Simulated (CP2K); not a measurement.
**CH3N (methanimine): r2SCAN/TZV2P-MOLOPT-SCAN-GTH (core potential)**

What is the energy change on altering one bond length of CH3N (methanimine) at r2SCAN/TZV2P-MOLOPT-SCAN-GTH (core potential)? 

The results are computed with CP2K 2026.2.

2 further runs of the same task are left out: 1 that didn't finish, 1 set aside as unsound or not needed.

**The experiment to reproduce.**

NIST CCCBDB quotes, for the gas: dipole moment 2 D.

How close the calculation comes is told below.

## Step 1: The system as given

The species is CH3N (5 atoms), meant as a singlet with charge 0. SMILES: `C=N`. Geometry: relaxed at PBE0-D4/def2-TZVP.

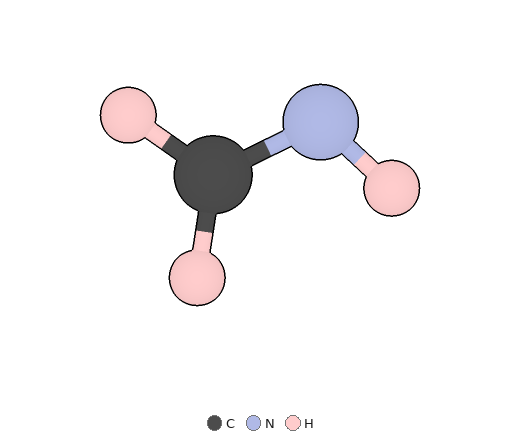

Viewed from a chosen angle; carbon dark grey, nitrogen light blue, hydrogen pink.

## Step 2: A single-point energy at r2SCAN/TZV2P-MOLOPT-SCAN-GTH (core potential)

Contents of job.inp:

```
&force_eval
  method QUICKSTEP
  &dft
    basis_set_file_name BASIS_MOLOPT_UZH
    potential_file_name POTENTIAL_UZH
    charge 0
    multiplicity 1
    &qs
      method GPW
      eps_default 1.0E-10
    &end
    &mgrid
      cutoff 550
      rel_cutoff 50
      ngrids 4
    &end
    &poisson
      periodic NONE
      poisson_solver MULTIPOLE
    &end
    &scf
      scf_guess ATOMIC
      eps_scf 1.0E-06
      max_scf 150
      added_mos 10
      &diagonalization
        algorithm STANDARD
      &end
      &mixing
        method BROYDEN_MIXING
        alpha 0.2
        nbuffer 4
      &end
    &end
    &xc
      &xc_functional
        &mgga_x_r2scan
        &end
        &mgga_c_r2scan
        &end
      &end
    &end
    &print
      &moments
        periodic F
        reference COM
        max_moment 1
      &end
      &mo ON
        energies T
        occupation_numbers T
        ndigits 6
        &each
          qs_scf 0
        &end
        add_last NUMERIC
      &end
      &hirshfeld OFF
      &end
    &end
  &end
  &subsys
    &cell
      abc [angstrom] 8.7 9.8 7.6
      periodic NONE
    &end
    &coord
      C     -0.037200    -0.386500     0.038000
      N      0.623200     0.654300    -0.225900
      H     -1.090200    -0.400600     0.342700
      H      0.457500    -1.356900    -0.036200
      H      0.046700     1.489800    -0.118600
    &end
    &topology
      &center_coordinates
      &end
    &end
    &kind C
      basis_set TZV2P-MOLOPT-SCAN-GTH-q4
      potential GTH-SCAN-q4
    &end
    &kind N
      basis_set TZV2P-MOLOPT-SCAN-GTH-q5
      potential GTH-SCAN-q5
    &end
    &kind H
      basis_set TZV2P-MOLOPT-SCAN-GTH-q1
      potential GTH-SCAN-q1
    &end
  &end
&end

&global
  project_name job
  run_type ENERGY
  print_level MEDIUM
&end
```

Launch:

```bash
$ OMP_NUM_THREADS=1 cp2k.psmp -i job.inp -o job.out
```

The log of the run:

```text
CP2K| version string:                                       CP2K version 2026.2
[...]
 GLOBAL| Method name                                                        CP2K
[...]
 GLOBAL| Run type                                                         ENERGY
[...]
 DFT| Spin restricted Kohn-Sham (RKS) calculation                            RKS
 DFT| Multiplicity                                                             1
[...]
 DFT| Charge                                                                   0
[...]
 FUNCTIONAL| MGGA_X_R2SCAN:
[...]
 FUNCTIONAL| MGGA_C_R2SCAN:
[...]
 QS| Method:                                                                 GPW
[...]
 QS| Density cutoff [a.u.]:                                                275.0
[...]
 QS| Relative density cutoff [a.u.]:                                        25.0
[...]
                             - Atoms:                                          5
[...]
                             - Spherical basis functions:                    100
[...]
 Number of electrons:                                                         12
[...]
     1 NoMix/Diag. 0.20E+00    1.3     1.02775582       -17.0499711853 -1.70E+01
[...]
    30 Broy./Diag. 0.20E+00    1.6     0.00000088       -17.3672641966 -5.88E-07
  *** SCF run converged in    30 steps ***
[...]
  Overlap energy of the core charge distribution:               0.00000104896510
  Self energy of the core charge distribution:                -42.45665091348037
  Core Hamiltonian energy:                                     12.86986209041729
  Hartree energy:                                              17.50796483105105
  Exchange-correlation energy:                                 -5.28844125360030
  Total energy:                                               -17.36726419664723
[...]
                     Mulliken Population Analysis
 #  Atom  Element  Kind  Atomic population                           Net charge
       1     C        1          3.989131                              0.010869
       2     N        2          5.137765                             -0.137765
       3     H        3          0.959583                              0.040417
       4     H        3          0.948103                              0.051897
       5     H        3          0.965418                              0.034582
 # Total charge                             12.000000                 -0.000000
[...]
  Dipole moment [Debye]
    X= -0.1849696E+01 Y= -0.4281348E+00 Z=  0.5684090E+00  Total=      1.9818581
 ENERGY| Total FORCE_EVAL ( QS ) energy [hartree]            -17.367264196647227
[...]
```

It took 48 s on 1 thread of Arm Neoverse V2, shared host; peak memory 1.2 GiB.

## Step 3: The distorted shape

Contents of calc.inp:

```
&GLOBAL
 PROJECT_NAME calc
 RUN_TYPE ENERGY
 PRINT_LEVEL MEDIUM
&END GLOBAL
&FORCE_EVAL
 METHOD Quickstep
 &DFT
  BASIS_SET_FILE_NAME BASIS_MOLOPT_UZH
  POTENTIAL_FILE_NAME POTENTIAL_UZH
  &QS
   METHOD GPW
   EPS_DEFAULT 1.0E-10
  &END QS
  &MGRID
   CUTOFF 550
   REL_CUTOFF 50
   NGRIDS 4
  &END MGRID
  &POISSON
   PERIODIC NONE
   POISSON_SOLVER MULTIPOLE
  &END POISSON
  &SCF
   SCF_GUESS ATOMIC
   EPS_SCF 1.0E-06
   MAX_SCF 40
   &OT
    MINIMIZER CG
    PRECONDITIONER FULL_SINGLE_INVERSE
   &END OT
   &OUTER_SCF
    EPS_SCF 1.0E-06
    MAX_SCF 10
   &END OUTER_SCF
  &END SCF
  &XC
   &XC_FUNCTIONAL
    &MGGA_X_R2SCAN
    &END MGGA_X_R2SCAN
    &MGGA_C_R2SCAN
    &END MGGA_C_R2SCAN
   &END XC_FUNCTIONAL
  &END XC
  &PRINT
   &MOMENTS
    PERIODIC F
    REFERENCE COM
    MAX_MOMENT 1
   &END MOMENTS
   &MO_CUBES
    NLUMO 3
    NHOMO -1
    WRITE_CUBE F
   &END MO_CUBES
   &HIRSHFELD OFF
   &END HIRSHFELD
  &END PRINT
 &END DFT
 &SUBSYS
  &CELL
   ABC 8.9 10.2 7.6
   PERIODIC NONE
  &END CELL
  &COORD
   C     -0.235299    -0.698706     0.117161
   N      0.623200     0.654300    -0.225900
   H     -1.288299    -0.712806     0.421861
   H      0.259401    -1.669106     0.042961
   H      0.046700     1.489800    -0.118600
  &END COORD
  &TOPOLOGY
   &CENTER_COORDINATES
   &END CENTER_COORDINATES
  &END TOPOLOGY
  &KIND C
   BASIS_SET TZV2P-MOLOPT-SCAN-GTH-q4
   POTENTIAL GTH-SCAN-q4
  &END KIND
  &KIND N
   BASIS_SET TZV2P-MOLOPT-SCAN-GTH-q5
   POTENTIAL GTH-SCAN-q5
  &END KIND
  &KIND H
   BASIS_SET TZV2P-MOLOPT-SCAN-GTH-q1
   POTENTIAL GTH-SCAN-q1
  &END KIND
 &END SUBSYS
&END FORCE_EVAL
```

Launch:

```bash
$ OMP_NUM_THREADS=1 cp2k.psmp -i calc.inp > calc.out 2>&1
```

The log of the run:

```text
CP2K| version string:                                       CP2K version 2026.2
[...]
 GLOBAL| Method name                                                        CP2K
[...]
 GLOBAL| Run type                                                         ENERGY
[...]
 DFT| Spin restricted Kohn-Sham (RKS) calculation                            RKS
 DFT| Multiplicity                                                             1
[...]
 DFT| Charge                                                                   0
[...]
 FUNCTIONAL| MGGA_X_R2SCAN:
[...]
 FUNCTIONAL| MGGA_C_R2SCAN:
[...]
 QS| Method:                                                                 GPW
[...]
 QS| Density cutoff [a.u.]:                                                275.0
[...]
 QS| Relative density cutoff [a.u.]:                                        25.0
[...]
                             - Atoms:                                          5
[...]
                             - Spherical basis functions:                    100
[...]
 Number of electrons:                                                         12
[...]
     1 OT CG       0.80E-01    1.3     0.14560890       -15.8761938048 -1.59E+01
[...]
     2 OT CG       0.86E-01    1.6     0.00000086       -17.2756427820 -6.13E-11
  *** SCF run converged in     2 steps ***
[...]
  Overlap energy of the core charge distribution:               0.00000054188018
  Self energy of the core charge distribution:                -42.45665091348037
  Core Hamiltonian energy:                                     12.21857479386340
  Hartree energy:                                              18.04400695646695
  Exchange-correlation energy:                                 -5.08157416077388
  Total energy:                                               -17.27564278204372
[...]
                     Mulliken Population Analysis
 #  Atom  Element  Kind  Atomic population                           Net charge
       1     C        1          3.929137                              0.070863
       2     N        2          5.249342                             -0.249342
       3     H        3          0.937329                              0.062671
       4     H        3          0.916987                              0.083013
       5     H        3          0.967206                              0.032794
 # Total charge                             12.000000                  0.000000
[...]
  Dipole moment [Debye]
    X= -0.2039678E+01 Y= -0.8773698E+00 Z=  0.6572677E+00  Total=      2.3156137
[...]
 HOMO - LUMO gap [eV] :    3.604592
 ENERGY| Total FORCE_EVAL ( QS ) energy [hartree]            -17.275642782043718
[...]
```

Run time: 1.7 min. Hardware: 1 thread of Arm Neoverse V2, shared host; peak memory 0.86 GiB.

## Step 4: Results

At r2SCAN/TZV2P-MOLOPT-SCAN-GTH (core potential):

```
                                                         quantity         value
                                        first shape: total energy  -17.36726 Eh
                                       first shape: dipole moment        1.98 D
                                         first shape: HOMO energy      -6.53 eV
                                         first shape: LUMO energy      -1.38 eV
                                       first shape: HOMO–LUMO gap       5.16 eV
                                    distorted shape: total energy  -17.27564 Eh
                                   distorted shape: dipole moment        2.32 D
                                     distorted shape: HOMO energy      -7.03 eV
                                     distorted shape: LUMO energy      -3.43 eV
                                   distorted shape: HOMO–LUMO gap       3.60 eV
energy change with the C1–N2 bond stretched from 1.261 to 1.639 Å      2.493 eV
```

With the C1–N2 bond stretched from 1.261 to 1.639 Å the energy rises by 2.49 eV (57 kcal/mol). The first shape isn't relaxed at this level, so the change isn't measured from a minimum. The measured dipole moment is 2.00 D (NIST CCCBDB); the computed value is 0.02 D (0.9 %) too low.
